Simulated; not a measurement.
## Cd₁₅S₁₆: field-gradient calculation (part 1 of 2)

The run: field-gradient calculation of Cd₁₅S₁₆ (defect cell, 31 atoms in the cell). Method and program: DFT, PBE, plane waves, PAW, spin-polarised.

Some settings of this run were made unusual or wrong on purpose. Figures and captions count atoms from 1; the log counts them from 0 in places.

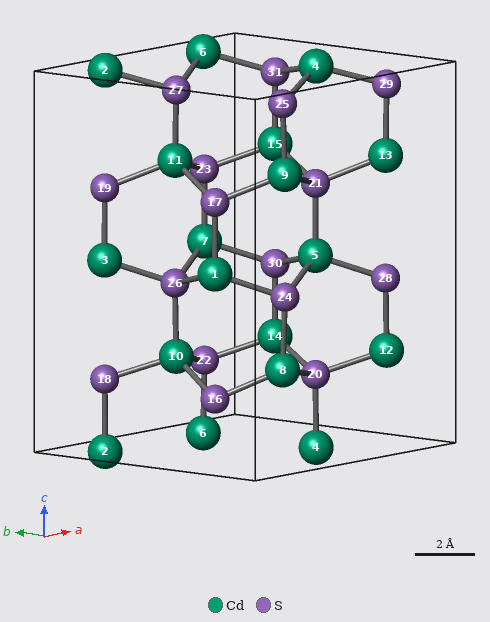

*The structure as given in the input (ball-and-stick view of the cell of the calculation, seen at an oblique angle; atoms are numbered from 1 in the order of the input).*

### What the run reported

- outcome: converged
- electrons treated: 396
- free energy: −138260.4274 eV
- Fermi energy: 6.413 eV
- net moment of the cell: 2.00 μB
- integrated absolute moment: 2.18 μB
- pressure: 2.26 GPa
- field gradient V_zz (10²¹ V/m²): Cd 1.52, Cd 3.31, Cd 2.32, Cd 3.30, Cd 2.32, Cd 3.31, Cd 2.32, Cd −5.23 (the first 8 of 31 sites)
- largest force (length of the vector): 0.364 eV/Å
- hardware: 4 threads of Arm Neoverse V2, 24 GiB of memory available, shared host
- wall time: 16 s (CPU time 62 s)
- peak memory: 1.4 GiB

The input was spoiled on purpose: one k-point for a small cell (`kpoints.mp_grid.grid`). One point cannot sample the zone of a small cell. The program still converged, but the numbers can't be taken as results for the intended system. The program warns: the field gradients leave out spin–orbit coupling; the state was not tested for a lower one.

### Input
```yaml
crystal:
  lattice:
    - [8.3, 0.0, 0.0]
    - [-4.15, 7.1880108514, 0.0]
    - [0.0, 0.0, 13.474]
  atoms:
    - { symbol: Cd, position: [0.167111265, 0.3336621004, 0.5005587437] }
    - { symbol: Cd, position: [0.1743328395, 0.8372709523, -0.0029164858] }
    - { symbol: Cd, position: [0.1679894533, 0.8340913635, 0.4997323234] }
    - { symbol: Cd, position: [0.6635136696, 0.3264609723, -0.0028875812] }
    - { symbol: Cd, position: [0.6666500077, 0.3327837176, 0.4997612472] }
    - { symbol: Cd, position: [0.6635103567, 0.8372675229, -0.0028970692] }
    - { symbol: Cd, position: [0.6666409961, 0.8340684461, 0.4997530872] }
    - { symbol: Cd, position: [0.3274873781, 0.1731891356, 0.2449991871] }
    - { symbol: Cd, position: [0.3329026273, 0.1678144841, 0.7577136552] }
    - { symbol: Cd, position: [0.3274651251, 0.6544340748, 0.2449836863] }
    - { symbol: Cd, position: [0.3329047216, 0.6652856383, 0.7576951966] }
    - { symbol: Cd, position: [0.8461880683, 0.1731824592, 0.2450343113] }
    - { symbol: Cd, position: [0.8354479119, 0.1678207859, 0.7577265678] }
    - { symbol: Cd, position: [0.833776437, 0.6670027374, 0.2465673407] }
    - { symbol: Cd, position: [0.8337838016, 0.6669923138, 0.7510730766] }
    - { symbol: S, position: [0.1670355958, 0.3335925314, 0.1725790386], spin: 0.5 }
    - { symbol: S, position: [0.1670845527, 0.3336370763, 0.6887172933] }
    - { symbol: S, position: [0.1687579948, 0.8344618428, 0.1878037043] }
    - { symbol: S, position: [0.1693262946, 0.8347652686, 0.6892512367] }
    - { symbol: S, position: [0.666243957, 0.3319860881, 0.1878287178] }
    - { symbol: S, position: [0.6659813809, 0.3314241347, 0.6892798101] }
    - { symbol: S, position: [0.666219104, 0.8344471264, 0.1878204175] }
    - { symbol: S, position: [0.6659857093, 0.834757618, 0.6892716504] }
    - { symbol: S, position: [0.3333015473, 0.1674581297, 0.4359374388] }
    - { symbol: S, position: [0.3277052099, 0.1730803892, 0.9435309096], spin: 0.5 }
    - { symbol: S, position: [0.3332964743, 0.666039327, 0.4359240572] }
    - { symbol: S, position: [0.3277028301, 0.6548328024, 0.9435160418], spin: 0.5 }
    - { symbol: S, position: [0.8346808425, 0.1674434842, 0.435968832] }
    - { symbol: S, position: [0.8459286838, 0.1730715689, 0.9435413114], spin: 0.5 }
    - { symbol: S, position: [0.8337632599, 0.6669839908, 0.4373650224] }
    - { symbol: S, position: [0.8337817478, 0.6669971382, 0.9399091365] }
magnetization:
  spin_polarized: true
kpoints:
  mp_grid: { grid: [1, 1, 1] }
scf:
  occupations: { method: fermi_dirac, width: 0.01 }
  max_iter: 60
hamiltonian:
  xc: pbe
  pseudopotentials: { kind: paw }
output:
  forces: true
  stress: true
  populations: true
  efg: { quadrupole_moments_barn: { S: -0.0694 }, contact_densities: true }
```

Command:
```bash
dft run input.yaml --threads 4 --pin off --max-ram 10240MiB --backend cpu --events-out ev --progress --plain --runs-dir out
```

### The program's output
```
Cd: output.efg is read without spin–orbit coupling, which moves field gradients at and beside such atoms by some per cent and up to a factor of two; PAW files take it under magnetization.noncollinear and magnetization.spin_orbit
Engine: dft, aarch64-unknown-linux-gnu
Pseudopotentials: kind: paw
Pseudopotential: Cd, paw, valence charge 20, recommended cutoff 420 eV (normal), Cd.paw
Pseudopotential: S, paw, valence charge 6, recommended cutoff 420 eV (normal), S.paw
Functional definition: PBE
  parameter kappa = 0.804
  parameter beta = 0.06672455060314922
  exchange = pbe_x(kappa = kappa, mu = beta*pi^2/3)
  correlation = pbe_c(beta = beta)
Crystal: 31 atoms, lattice volume = 803.865 Å³
Basis set: ecut = 420 eV, 15669 PW (Γ), exchange–correlation on 120×120×192 points (8 copies of the dense FFT grid, shifted against one another)
Bands: 239, of which v1, the nominal top of the filled ones, is band 198 counted from 1 (197 counted from 0)
Symmetry: 1 space group operations
Space group: P1 (ITA 1), of the structure as read, at distance tolerance 9.3e-5 Å
Magnetic group: BNS 1.1 (UNI 1), of the structure as read, at distance tolerance 9.3e-5 Å
k-points: 1
Non-local potential: Cd, projectors of the file, l = 0: 3, l = 1: 2, l = 2: 2, l = 3: 1
Non-local potential: S, projectors of the file, l = 0: 2, l = 1: 2, l = 2: 2
PAW form: soft (Blöchl's): semilocal exchange-correlation on the pseudo side does not see the compensation charge
PAW one-centre angular grid: Cd, 590 points (default); XC on 64 Gauss nodes
PAW one-centre angular grid: S, 110 points (default); XC on 64 Gauss nodes
Initial density: superposition of atomic densities (chi_scale 0.1, normalization cell, long waves kept (reshape's long-wave potential 0.27 eV rms))
Starting moments: Σ|m| = 2 μB on 4 of 31 sites
Initial wavefunctions: pseudopotential atomic-orbital guess
Functional: x = pbe(κ = 0.804, μ = 0.2195149727645171), c = pbe(β = 0.06672455060314922)
iter 1 solved again at ethr=2.65e-3 eV; its pass at ethr=3.10e-3 eV (dr2=1.05e1 eV) is discarded
SCF iter   1: F=—  HF=-138262.392472 eV  |F-HF|=—  |Δ(HF+E_count)|=         —  Δρ=1.68e-2 (↑1.62e-2 ↓1.68e-2)  dr2=1.05e1  dr2_m=1.04e-1  M=2.000 μB ∫|m|=2.162 μB  β_m=0.30  ethr=2.65e-3  ⟨swp⟩=12.0  Hψ=3521  notcnv=0
preconditioner: auto → Resta (q_TF=auto, 2.425 Å⁻¹)  ε∞=4.7  [insulator: Δε(μ)=0.322 eV  Ē_g=11.258 eV  σ=0.010 eV  W_gap=1.00  n_scr=196 (ndim 8)  ℏωp=21.8 eV  f_vac=0.082  D(μ)=0.00/eV (n_scr^D=0)  ε∞_Penn≈4.7]
spin=Collinear: Resta preconditioning applied to the charge; magnetization (m = ρ↑ − ρ↓) channel mixes plain (no charge-response kernel on spin).
SCF iter   2: F=—  HF=-138260.893204 eV  |F-HF|=—  |Δ(HF+E_count)|=    1.50e0  Δρ=1.07e-2 (↑1.07e-2 ↓1.02e-2)  dr2=3.60e0  dr2_m=3.25e-2  M=2.000 μB ∫|m|=2.139 μB  β_m=0.30  ethr=2.65e-3  ⟨swp⟩=1.0  Hψ=550  notcnv=0  defer=25
spin-set hold released at iteration 2 (site moments show no strong build): the magnetisation degrees of freedom join the quasi-Newton model from the next iteration; the mixer history was kept
SCF iter   3: F=—  HF=-138260.342273 eV  |F-HF|=—  |Δ(HF+E_count)|=   5.51e-1  Δρ=5.48e-3 (↑5.27e-3 ↓5.48e-3)  dr2=8.79e-1  dr2_m=2.66e-2  M=2.000 μB ∫|m|=2.148 μB  β_m=0.30  ethr=9.10e-4  ⟨swp⟩=3.0  Hψ=687  notcnv=0  defer=72
SCF iter   4: F=—  HF=-138260.335646 eV  |F-HF|=—  |Δ(HF+E_count)|=   6.63e-3  Δρ=2.91e-3 (↑2.84e-3 ↓2.91e-3)  dr2=2.39e-1  dr2_m=8.99e-3  M=2.000 μB ∫|m|=2.158 μB  β_m=0.43  ethr=2.22e-4  ⟨swp⟩=2.0  Hψ=602  notcnv=0  defer=72
SCF iter   5: F=—  HF=-138260.390764 eV  |F-HF|=—  |Δ(HF+E_count)|=   5.51e-2  Δρ=1.96e-3 (↑1.18e-3 ↓1.96e-3)  dr2=1.67e-1  dr2_m=5.55e-3  M=2.000 μB ∫|m|=2.168 μB  β_m=0.53  ethr=6.04e-5  ⟨swp⟩=2.0  Hψ=492  notcnv=0  defer=72
SCF iter   6: F=—  HF=-138260.414226 eV  |F-HF|=—  |Δ(HF+E_count)|=   2.35e-2  Δρ=9.28e-4 (↑4.98e-4 ↓9.28e-4)  dr2=4.85e-2  dr2_m=1.29e-3  M=2.000 μB ∫|m|=2.178 μB  β_m=0.64  ethr=4.21e-5  ⟨swp⟩=2.0  Hψ=500  notcnv=0  defer=72
SCF iter   7: F=—  HF=-138260.422829 eV  |F-HF|=—  |Δ(HF+E_count)|=   8.60e-3  Δρ=2.95e-4 (↑2.36e-4 ↓2.95e-4)  dr2=3.69e-3  dr2_m=8.09e-5  M=2.000 μB ∫|m|=2.180 μB  β_m=0.82  ethr=1.22e-5  ⟨swp⟩=2.0  Hψ=482  notcnv=0  defer=72
SCF iter   8: F=—  HF=-138260.427300 eV  |F-HF|=—  |Δ(HF+E_count)|=   4.47e-3  Δρ=8.95e-5 (↑7.53e-5 ↓8.95e-5)  dr2=4.02e-4  dr2_m=3.75e-6  M=2.000 μB ∫|m|=2.180 μB  β_m=0.80  ethr=9.32e-7  ⟨swp⟩=2.0  Hψ=692  notcnv=0  defer=72
SCF iter   9: F=—  HF=-138260.428024 eV  |F-HF|=—  |Δ(HF+E_count)|=   7.24e-4  Δρ=4.06e-5 (↑2.03e-5 ↓4.06e-5)  dr2=1.00e-4  dr2_m=2.62e-6  M=2.000 μB ∫|m|=2.180 μB  β_m=0.90  ethr=1.01e-7  ⟨swp⟩=2.0  Hψ=692  notcnv=0  defer=72
SCF iter  10: F=—  HF=-138260.428063 eV  |F-HF|=—  |Δ(HF+E_count)|=   3.91e-5  Δρ=7.67e-6 (↑5.78e-6 ↓7.67e-6)  dr2=3.09e-6  dr2_m=5.16e-8  M=2.000 μB ∫|m|=2.180 μB  β_m=0.95  ethr=2.53e-8  ⟨swp⟩=2.0  Hψ=682  notcnv=0  defer=72
SCF iter  11: F=—  HF=-138260.427421 eV  |F-HF|=—  |Δ(HF+E_count)|=   6.41e-4  Δρ=7.21e-6 (↑2.97e-6 ↓7.21e-6)  dr2=3.22e-6  dr2_m=5.78e-8  M=2.000 μB ∫|m|=2.180 μB  β_m=0.95  ethr=7.81e-10  ⟨swp⟩=2.0  Hψ=754  notcnv=0  defer=72
SCF iter  12: F=—  HF=-138260.427421 eV  |F-HF|=—  |Δ(HF+E_count)|=   1.94e-7  Δρ=3.02e-6 (↑1.53e-6 ↓3.02e-6)  dr2=5.04e-7  dr2_m=1.04e-8  M=2.000 μB ∫|m|=2.180 μB  β_m=0.91  ethr=7.81e-10  ⟨swp⟩=2.0  Hψ=652  notcnv=0  defer=72
SCF iter  13: F=-138260.427421 eV  HF=-138260.427421 eV  |F-HF|=3.46e-9  |Δ(HF+E_count)|=   8.21e-8  Δρ=8.12e-7 (↑7.29e-7 ↓8.12e-7)  dr2=2.62e-8  dr2_m=8.58e-11  M=2.000 μB ∫|m|=2.180 μB  ethr=2.53e-11  ⟨swp⟩=10.5  Hψ=2349  notcnv=0
SCF 1 converged in 13 iterations: F = -138260.427421 eV  dr2 = 2.62e-8
  greatest PAW one-centre occupation: 1.000 electrons in one spin orbital (limit 2), on the Cd atom at site 1 (counted from 0), in its partial waves of l = 0
```

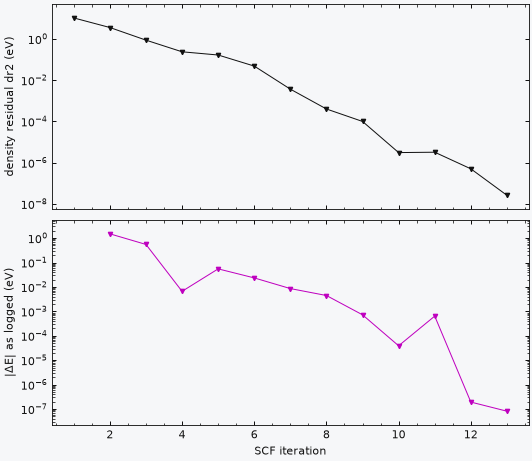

*Convergence of the self-consistent field: density residual dr2 and size of the energy change against the SCF iteration.*

The residual falls almost steadily, with no more than small rises.

```
SCF converged after 13 iterations
Magnetization: 1.9999 μB (198.9999 up, 197.0001 down)
Absolute magnetization: 2.1787 μB (∫|ρ↑−ρ↓|, with the PAW one-centre terms)
Spin contamination: 0.0038 ħ² per cell (⟨S²⟩ above its minimum at these occupations)
Per-site moments (μB) at R_I (Å): [(0.0048923477558155525, 1.0457899264027857), (0.01923896972196287, 1.0404202206976312), (0.0037359782188914384, 1.0498749312275664), (0.019234332513293546, 1.0404322060358235), (0.003737186205344982, 1.0498554802330198), (0.019236614281703066, 1.0404166334696092), (0.003737009996224035, 1.0498585403284153), (0.011590959554330803, 1.0330001962285495), (0.008041845659061, 1.033242827787639), (0.01159193103565452, 1.0329293928085814), (0.008043133567289775, 1.0332618401773355), (0.011588569726461006, 1.033055388476842), (0.00804247722698022, 1.0332304277738131), (0.0059771497647121185, 1.0455605190482116), (0.004433880292311073, 1.049555542034557), (0.11182380263436167, 1.0329293928085814), (0.053578499456389234, 1.0457899264027857), (0.06112272685368699, 1.0455605190482116), (0.04308240455445413, 1.0525661651572098), (0.061164783547919196, 1.0456159425614804), (0.043100037104541127, 1.0525863261750943), (0.0611458200603839, 1.0455883153035506), (0.04309884563647929, 1.0525877201661118), (0.033001584417814436, 1.0489724762757766), (0.24271844800603065, 1.033242827787639), (0.032996286234498094, 1.0489505130223473), (0.2427646865276435, 1.0332618401773355), (0.033014559060047834, 1.0490135142218278), (0.24271350121597235, 1.0332304277738131), (0.017189580319054442, 1.0498554802330198), (0.07915344531312017, 1.049555542034557)]
Free energy (F): -138260.427421 eV
Harris-Foulkes:  -138260.427421 eV  (|F-HF|=3.46e-9)
Internal energy: -138260.426354 eV  (E = F + TS)
E sigma→0 (E₀):  -138260.426888 eV
Entropy (-TS):   -0.001067 eV (-0.034 meV/atom)
Fermi energy:    6.412846 eV
--- Per-component energies (eV) ---
  E_band       = -7847.205009
  E_kinetic    = 9289.385725
  E_local      = -62892.617458  (includes V_loc(G=0)·N_el)
  E_nonlocal   = 960.200032
  E_hartree    = 28849.929001
  E_xc         = -4202.094030
  E_vxc        = -4718.994590  (∫ρ·V_xc dr)
  E_paw        = -70857.754068  (= ΣΔE_a)
  E_vpaw       = -8185.056332  (= ΣTr[D̂ρ^β])
  E_aug_tail   = 0.000234  (compensation charges beyond the density's cutoff)
  E_ewald      = -39407.475789
  E_smearing   = -0.001067  (= −TS)
  E_closure    = 0.000000  (closes the sum)
  Σ components = -138260.427421   (vs F -138260.427421, Δ=0.00e0)
--- Forces (eV/Å), atoms counted from 1 ---
  atom   1  Cd    -0.00040362    -0.00047659     0.21086603
  atom   2  Cd     0.05032254     0.02882946     0.20626961
  atom   3  Cd     0.01600242     0.00933246     0.23871379
  atom   4  Cd    -0.00022275    -0.05824074     0.20611836
  atom   5  Cd     0.00021111    -0.01890743     0.23870682
  atom   6  Cd    -0.05058601     0.02870233     0.20612176
  atom   7  Cd    -0.01611475     0.00964712     0.23876479
  atom   8  Cd    -0.07107162     0.04163447     0.30246241
  atom   9  Cd     0.01168325    -0.00619888     0.18531157
  atom  10  Cd     0.00034043    -0.08176133     0.30283845
  atom  11  Cd     0.00038345     0.01321544     0.18575707
  atom  12  Cd     0.07137525     0.04145972     0.30200140
  atom  13  Cd    -0.01154505    -0.00655986     0.18481764
  atom  14  Cd    -0.00045020    -0.00067463     0.27781384
  atom  15  Cd    -0.00039021    -0.00029376     0.16488864
  atom  16  S     -0.00047539    -0.00084655    -0.36414522
  atom  17  S     -0.00004885    -0.00003105    -0.25072817
  atom  18  S     -0.04265375    -0.02434469    -0.27958028
  atom  19  S     -0.01646915    -0.00951972    -0.20293637
  atom  20  S      0.00044605     0.04904389    -0.27938557
  atom  21  S      0.00001993     0.01909427    -0.20306034
  atom  22  S      0.04289824    -0.02399604    -0.27948350
  atom  23  S      0.01648546    -0.00950893    -0.20303529
  atom  24  S      0.03383611    -0.01979879    -0.23689447
  atom  25  S      0.14738337    -0.08521465    -0.07125122
  atom  26  S     -0.00020518     0.03922801    -0.23679626
  atom  27  S     -0.00009775     0.17041435    -0.07127782
  atom  28  S     -0.03371713    -0.01950066    -0.23707993
  atom  29  S     -0.14724104    -0.08501166    -0.07127624
  atom  30  S      0.00022915     0.00020837    -0.26952001
  atom  31  S      0.00007310     0.00007634    -0.19511602
  max |Σ_I F_I| component: 1.15e-4 eV/Å
--- Stress (GPa, compression-positive) ---
        3.248591      -0.000065      -0.000225
       -0.000065       3.248947      -0.000201
       -0.000225      -0.000201       0.289576
  P = ⅓ Tr σ = 2.2624 GPa (22.624 kbar)
```
